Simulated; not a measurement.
# Band gap of LiGaO2 (Pna2_1) from density functionals to GW, part 2 of 2

Wanted: a ladder of band gaps for LiGaO2 (Pna2_1), from density functionals to G0W0.

Density functionals, hybrids and G0W0, plane waves, PAW. Known limits of the many-body steps: finite bands, screening cutoff and k mesh; no spin-orbit coupling in G0W0; d shells not analysed.

So far. Step 5 (HSE06 on the 4×2×4 mesh): Over mesh and listed points the gap is 5.173 eV, direct, at k = Γ. HSE06 against LDA: 5.173 − 3.365 = +1.808 eV. The runs also differ in mesh (4×4×6 and 4×2×4), so how much of this comes from the functional alone is not known. Step 6 (PBE0 on the 4×2×4 mesh): Over mesh and listed points the gap is 5.893 eV, direct, at k = Γ. PBE0 against HSE06: 5.893 − 5.173 = +0.720 eV, with the same mesh, files and cutoff, and both edges at the same k points.

In doubt: masses and optical values from hybrid runs of this build are listed as unsure (step 8), which bears on the screening that GW takes from such a start.

## (7) G0W0@LDA, 4×2×4 mesh, 942 empty bands, screening to 180 eV, PAW set soft_1 files

G0W0 replaces the xc potential by a self-energy built once from the orbitals of the start. Levels are corrected in the window of bands that the input names, at points of the mesh.

This step: G0W0 on LDA, plane waves, PAW; PAW set soft_1.

File input.yaml:

```yaml
crystal:
  lattice:
    - [5.395, 0.0, 0.0]
    - [0.0, 6.367, 0.0]
    - [0.0, 0.0, 5.005]
  atoms:
    - { symbol: Li, position: [0.418, 0.128, 0.51] }
    - { symbol: Li, position: [0.582, 0.872, 0.01] }
    - { symbol: Li, position: [0.082, 0.628, 0.01] }
    - { symbol: Li, position: [0.918, 0.372, 0.51] }
    - { symbol: Ga, position: [0.08226, 0.12627, 0.0] }
    - { symbol: Ga, position: [0.91774, 0.87373, 0.5] }
    - { symbol: Ga, position: [0.41774, 0.62627, 0.5] }
    - { symbol: Ga, position: [0.58226, 0.37373, 0.0] }
    - { symbol: O, position: [0.0682, 0.1117, 0.3695] }
    - { symbol: O, position: [0.9318, 0.8883, 0.8695] }
    - { symbol: O, position: [0.4318, 0.6117, 0.8695] }
    - { symbol: O, position: [0.5682, 0.3883, 0.3695] }
    - { symbol: O, position: [0.4069, 0.1376, 0.8937] }
    - { symbol: O, position: [0.5931, 0.8624, 0.3937] }
    - { symbol: O, position: [0.0931, 0.6376, 0.3937] }
    - { symbol: O, position: [0.9069, 0.3624, 0.8937] }
kpoints:
  mp_grid: { grid: [4, 2, 4] }
hamiltonian:
  xc: lda
  pseudopotentials: { kind: paw, paw: { folder: soft_1 }, xc_functional: pbe }
scf:
  occupations: { method: fixed }
gw:
  n_empty_bands: 942
  ecut_chi: 180.0
  qp_bands: [v4, c4]
  qp_kpoints: band_edges
  screening: { model: contour_deformation }
```

On the command line:

```bash
$ dft run input.yaml --threads 3 --pin off --max-ram 92160MiB --backend cuda --events-out ev --progress --plain --runs-dir out --devices 1 --max-vram 13GiB
```

Numbers of over 12 decimals in the logs are rounded to 6 here.

The log of the run:

```text
GPUs: using 1 of 1 available (devices: 1).
[...]
GPU FFT provider: cuFFT
GPU libraries: cuBLAS 13.8.2, cuFFT 12.4.0, cuSOLVER 12.3.4
Crystal: 16 atoms, lattice volume = 171.922 Å³
Basis set: ecut = 420 eV, 3371 PW (Γ)
Bands: 72, of which v1, the nominal top of the filled ones, is band 56 counted from 1 (55 counted from 0)
Symmetry: 4 space group operations
[...]
k-points: 18 of 32 (time reversal used)
[...]
0    60     12.4035    -7.6970    -4.2250   -13.2002  0.8230    13.7019    13.6815  root
[...]
17    57     11.0326   -10.5212    -4.2770   -16.2695  0.8092    12.5309    12.5040  root
    17    58     11.0326   -10.5212    -4.2770   -16.2695  0.8092    12.5309    12.5040  root
    17    59     11.1370   -10.5252    -4.2778   -16.2842  0.8080    12.6462    12.6183  root
    17    60     11.1370   -10.5252    -4.2778   -16.2842  0.8080    12.6462    12.6183  root
[key lines of the parts left out:]
SCF converged after 10 iterations
Free energy (F): -20090.020043 eV
Fermi energy:    4.344365 eV
```

It took 2.7 min on 1 × NVIDIA H100 80GB HBM3 (shared by 6 runs) with 3 threads of AMD EPYC 7R13 (Zen 3), shared host; peak memory 4.9 GiB; 4.3 min of CPU time.

This step gave:

```yaml
bands_summed: 998
rpa_eps_infinity_on_this_mesh_eigenvalues: 3.190, 3.239, 3.266
plane_waves_in_the_screening_matrix: 929
g0w0_gap_over_the_corrected_points: 5.613 eV
k_of_the_valence_top: 0, 0, 0
k_of_the_conduction_bottom: 0, 0, 0
starting_gap_on_the_mesh: 3.364 eV
z_at_the_valence_top: 0.7657
z_at_the_conduction_bottom: 0.8269
least_direct_g0w0_gap_over_the_corrected_points: 5.613 eV
```

Over all 18 irreducible mesh points the G0W0 gap is 5.613 eV, direct, at k = Γ. The LDA gap of this run on the mesh is 3.364 eV. The two states that bound the G0W0 gap lie that far apart at the start, so the correction of the gap is 5.613 − 3.364 = +2.249 eV.

## (8) G0W0@HSE06, 4×2×4 mesh, 942 empty bands, screening to 180 eV, PAW set soft_1 files

This step: G0W0 on HSE06, plane waves, PAW; PAW set soft_1.

input.yaml: that of step 7 with these lines changed.

```diff
@@ -25,4 +25,4 @@
 hamiltonian:
-  xc: lda
-  pseudopotentials: { kind: paw, paw: { folder: soft_1 }, xc_functional: pbe }
+  xc: hse06
+  pseudopotentials: { kind: paw, paw: { folder: soft_1 } }
 scf:
```

The log of the run:

```text
GPUs: using 1 of 1 available (devices: 1).
[...]
GPU FFT provider: cuFFT
GPU libraries: cuBLAS 13.8.2, cuFFT 12.4.0, cuSOLVER 12.3.4
Crystal: 16 atoms, lattice volume = 171.922 Å³
Basis set: ecut = 420 eV, 3371 PW (Γ)
Bands: 72, of which v1, the nominal top of the filled ones, is band 56 counted from 1 (55 counted from 0)
Symmetry: 4 space group operations
[...]
k-points: 18 of 32 (time reversal used)
[...]
0    59     12.7394   -10.9586    -4.0487   -16.0361  0.8404    13.7756    13.7682  root
     0    60     13.5857    -6.9995    -3.7765   -11.4357  0.8572    14.2483    14.2453  root
[...]
17    57     12.2723    -9.5265    -3.8310   -14.2265  0.8469    13.1464    13.1414  root
    17    58     12.2723    -9.5265    -3.8310   -14.2265  0.8469    13.1464    13.1414  root
    17    59     12.3826    -9.5334    -3.8273   -14.2402  0.8462    13.2672    13.2621  root
    17    60     12.3826    -9.5334    -3.8273   -14.2402  0.8462    13.2672    13.2621  root
[key lines of the parts left out:]
Free energy (F): -20503.977332 eV
Fermi energy:    3.519030 eV
```

Elapsed: 5.4 min, on 1 × NVIDIA H100 80GB HBM3 (shared by 6 runs) with 3 threads; peak memory 5.4 GiB.

This step gave:

- bands summed: 998
- RPA ε∞ on this mesh (eigenvalues): 2.600, 2.639, 2.652
- plane waves in the screening matrix: 929
- G0W0 gap over the corrected points: 6.467 eV
- k of the valence top: 0, 0, 0
- k of the conduction bottom: 0, 0, 0
- starting gap on the mesh: 5.173 eV
- Z at the valence top: 0.8050
- Z at the conduction bottom: 0.8600
- least direct G0W0 gap over the corrected points: 6.467 eV

Over all 18 irreducible mesh points the G0W0 gap is 6.467 eV, direct, at k = Γ. The HSE06 gap of this run on the mesh is 5.173 eV. The two states that bound the G0W0 gap lie that far apart at the start, so the correction of the gap is 6.467 − 5.173 = +1.294 eV. G0W0@HSE06 against G0W0@LDA with 998 bands: 6.467 − 5.613 = +0.854 eV, with the same mesh, files and cutoffs, and both edges at the same k points.

## (9) G0W0@r2SCAN, 4×2×4 mesh, 942 empty bands, screening to 180 eV, PAW set soft_1 files

This step: G0W0 on r2SCAN, plane waves, PAW; PAW set soft_1.

input.yaml: that of step 8 with these lines changed.

```diff
@@ -25,3 +25,3 @@
 hamiltonian:
-  xc: hse06
+  xc: r2scan
   pseudopotentials: { kind: paw, paw: { folder: soft_1 } }
```

The log of the run:

```text
GPUs: using 1 of 1 available (devices: 1).
[...]
GPU FFT provider: cuFFT
GPU libraries: cuBLAS 13.8.2, cuFFT 12.4.0, cuSOLVER 12.3.4
Crystal: 16 atoms, lattice volume = 171.922 Å³
Basis set: ecut = 500 eV, 4363 PW (Γ), exchange–correlation on 160×192×160 points (64 copies of the dense FFT grid, shifted against one another)
Bands: 72, of which v1, the nominal top of the filled ones, is band 56 counted from 1 (55 counted from 0)
[...]
0    60     13.2471    -7.3114    -3.9472   -12.0873  0.8392    14.0821    14.0757  root
[...]
17    57     11.8425   -10.0124    -4.0225   -15.1652  0.8276    12.9849    12.9729  root
    17    58     11.8425   -10.0124    -4.0225   -15.1652  0.8276    12.9849    12.9729  root
    17    59     11.9480   -10.0468    -4.0212   -15.2153  0.8265    13.1078    13.0952  root
    17    60     11.9480   -10.0468    -4.0212   -15.2153  0.8265    13.1078    13.0952  root
[key lines of the parts left out:]
SCF converged after 10 iterations
Free energy (F): -20544.924490 eV
Fermi energy:    4.304519 eV
```

Elapsed: 2.6 min, on 1 × NVIDIA H100 80GB HBM3 (shared by 6 runs) with 3 threads; peak memory 5.4 GiB; 4.3 min of CPU time.

Numbers from this step:

```
bands summed                                    : 998
RPA ε∞ on this mesh (eigenvalues)               : 2.850, 2.892, 2.914
plane waves in the screening matrix             : 929
G0W0 gap over the corrected points              : 5.958 eV
k of the valence top                            : 0, 0, 0
k of the conduction bottom                      : 0, 0, 0
starting gap on the mesh                        : 4.051 eV
Z at the valence top                            : 0.7843
Z at the conduction bottom                      : 0.8437
least direct G0W0 gap over the corrected points : 5.958 eV
```

Over all 18 irreducible mesh points the G0W0 gap is 5.958 eV, direct, at k = Γ. The r2SCAN gap of this run on the mesh is 4.051 eV. The two states that bound the G0W0 gap lie that far apart at the start, so the correction of the gap is 5.958 − 4.051 = +1.907 eV. G0W0@r2SCAN against G0W0@HSE06 with 998 bands: 5.958 − 6.467 = −0.509 eV. The runs also differ in plane-wave cutoff (420 eV and 500 eV), so how much of this comes from the start alone is not known.

## (10) All levels together

Each gap is the least one over the points named; times are wall times on shared hosts, not benchmarks. A G0W0 time includes the run's own self-consistent start. Runs with listed points see these and the mesh alone, so an edge that moves elsewhere is missed. Rows marked * are further runs, not shown as steps, whose inputs differ from the G0W0 step on the same start in the columns given; solver thresholds can differ too.

```tsv
level	mesh	files, cutoff	bands summed, screening	points	gap (eV)	valence top	conduction bottom	least direct gap (eV)	time
LDA	4×4×6	soft_1 PAW, 420 eV	-	mesh and path	3.365	Γ	Γ	3.365	14 s
LDA+SOC	4×4×6	soft_1 PAW, 420 eV	-	mesh and listed points	3.362	Γ	Γ	3.362	16 s
r2SCAN	4×4×6	soft_1 PAW, 500 eV	-	mesh and listed points	4.051	Γ	Γ	4.051	16 s
HSE06	4×2×4	soft_1 PAW, 420 eV	-	mesh and listed points	5.173	Γ	Γ	5.173	55 s
PBE0	4×2×4	soft_1 PAW, 420 eV	-	mesh and listed points	5.893	Γ	Γ	5.893	61 s
G0W0@LDA*	4×2×4	soft_1 PAW, 420 eV	210, 54 eV	all 18 irreducible mesh points	5.440	Γ	Γ	5.440	31 s
G0W0@LDA*	4×2×4	soft_1 PAW, 420 eV	494, 108 eV	all 18 irreducible mesh points	5.499	Γ	Γ	5.499	40 s
G0W0@LDA	4×2×4	soft_1 PAW, 420 eV	998, 180 eV	all 18 irreducible mesh points	5.613	Γ	Γ	5.613	2.7 min
G0W0@LDA*	2×2×2	soft_1 PAW, 420 eV	494, 108 eV	all 8 irreducible mesh points	5.502	Γ	Γ	5.502	15 s
G0W0@HSE06	4×2×4	soft_1 PAW, 420 eV	998, 180 eV	all 18 irreducible mesh points	6.467	Γ	Γ	6.467	5.4 min
G0W0@r2SCAN	4×2×4	soft_1 PAW, 500 eV	998, 180 eV	all 18 irreducible mesh points	5.958	Γ	Γ	5.958	2.6 min
```

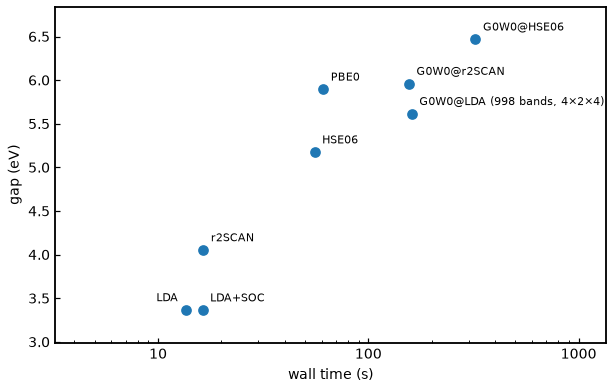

Gap against wall time for the runs shown as steps.

## (11) Summary of results

```yaml
lda_over_mesh_and_path: 3.365 eV
lda_soc_over_mesh_and_listed_points: 3.362 eV
r2scan_over_mesh_and_listed_points: 4.051 eV
hse06_over_mesh_and_listed_points: 5.173 eV
pbe0_over_mesh_and_listed_points: 5.893 eV
g0w0_lda_998_bands_4x2x4_over_all_18_irreducible_mesh_points: 5.613 eV
g0w0_hse06_over_all_18_irreducible_mesh_points: 6.467 eV
g0w0_r2scan_over_all_18_irreducible_mesh_points: 5.958 eV
known_limits: finite bands, screening cutoff and k mesh; no spin-orbit coupling in G0W0; d shells not analysed
```

What this shows: The rows run from 3.362 eV (LDA+SOC) to 6.467 eV (G0W0@HSE06). They differ in mesh, plane-wave cutoff, bands and screening cutoff of G0W0 and the points over which the gap was sought as well as in level, so only pairs that share these are like for like. LDA+SOC against LDA: 3.362 − 3.365 = −0.003 eV, with the same mesh, set of files (read in its fully relativistic form for the spin-orbit run) and cutoff, and both edges at the same k points. The spin-orbit run sees mesh and listed points alone, so its gap is an upper bound: the coupling can move an edge off these points, the more so as this crystal has no centre of inversion, and the change over the zone, its sign included where it is small, is not known. PBE0 against HSE06: 5.893 − 5.173 = +0.720 eV, with the same mesh, files and cutoff, and both edges at the same k points. G0W0@HSE06 against G0W0@LDA with 998 bands: 6.467 − 5.613 = +0.854 eV, with the same mesh, files and cutoffs, and both edges at the same k points. G0W0@LDA (998 bands, 4×2×4) moves the gap of its own start on the mesh by 5.613 − 3.364 = +2.249 eV, between the same two levels. Both edges that LDA shows over mesh and path lie at k points where levels were corrected. Levels at other points were not corrected, so a lower G0W0 gap elsewhere in the zone is not ruled out. G0W0@HSE06 moves the gap of its own start on the mesh by 6.467 − 5.173 = +1.294 eV, between the same two levels. Both edges that HSE06 shows over mesh and listed points lie at k points where levels were corrected. Levels at other points were not corrected, so a lower G0W0 gap elsewhere in the zone is not ruled out. G0W0@r2SCAN moves the gap of its own start on the mesh by 5.958 − 4.051 = +1.907 eV, between the same two levels. Both edges that r2SCAN shows over mesh and listed points lie at k points where levels were corrected. Levels at other points were not corrected, so a lower G0W0 gap elsewhere in the zone is not ruled out. What spin-orbit coupling does to the G0W0 levels was not computed, so no sum with the G0W0 gap is formed. For G0W0@LDA: from 210 bands and 54 eV to 998 bands and 180 eV the gap moves by 5.613 − 5.440 = +0.173 eV (rung by rung 5.440, 5.499, 5.613 eV); bands and screening cutoff rise together, so their parts are not told apart. A line in one over the bands through the two highest rungs gives 5.613 + (5.613 − 5.499) × 494 / (998 − 494) = 5.725 eV, and through the pair below 5.499 + (5.499 − 5.440) × 210 / (494 − 210) = 5.543 eV. The two differ by 0.182 eV, not under the 0.030 eV asked, so the law does not hold well over these rungs and the limit is not known. The other G0W0 rows are shown at one basis each (998 bands), so their distance from the limit is not known here. With the 2×2×2 mesh in place of the 4×2×4 mesh and all else as in the G0W0@LDA row with 494 bands, the gap differs by 5.502 − 5.499 = +0.003 eV, and that of the start by 3.363 − 3.364 = −0.001 eV. The G0W0 runs are scalar-relativistic. One-shot GW is known to converge slowly in bands for compounds with shallow d shells. The cell holds Ga; the filling of the d shell and its place against the gap were not analysed here. G0W0@LDA runs of this series with other atomic data on the same mesh, not shown as steps, give 5.701 eV (hard PAW, 1020 eV, 1469 bands, screening to 234 eV); where bands and cutoffs differ too, the part of the files is not isolated.

[Paths, hosts, dates, memory and timing lines, banners, echoed tables and standing remarks are left out of the program output.]

[Logs are printed without paths, hosts, clocks, repeated set-up lines and the standing remarks that a program may print on its own settings, such as how far it seeks lower states.]

[Runs of the session that timed out or met a known fault of the program may be left out.]

[Cells called generated may have been cut or substituted from an entry of the Crystallography Open Database or the Materials Project.]

[Hosts, paths, dates, database ids (printed as entryN), source tags and the programs' standing remarks are cut or masked in the printed files.]

[Where an RPA ε∞ is given, it is that of the G0W0 mesh and is not shown converged in it. Names of k-points follow the symmetry that the program found, which can be lower than the space group named. Band edges on a path are those of the sampled points; other points can move an edge, and change direct to indirect where valleys lie close.]

[Hybrid gaps are those of their k-mesh and are not shown converged in it.]
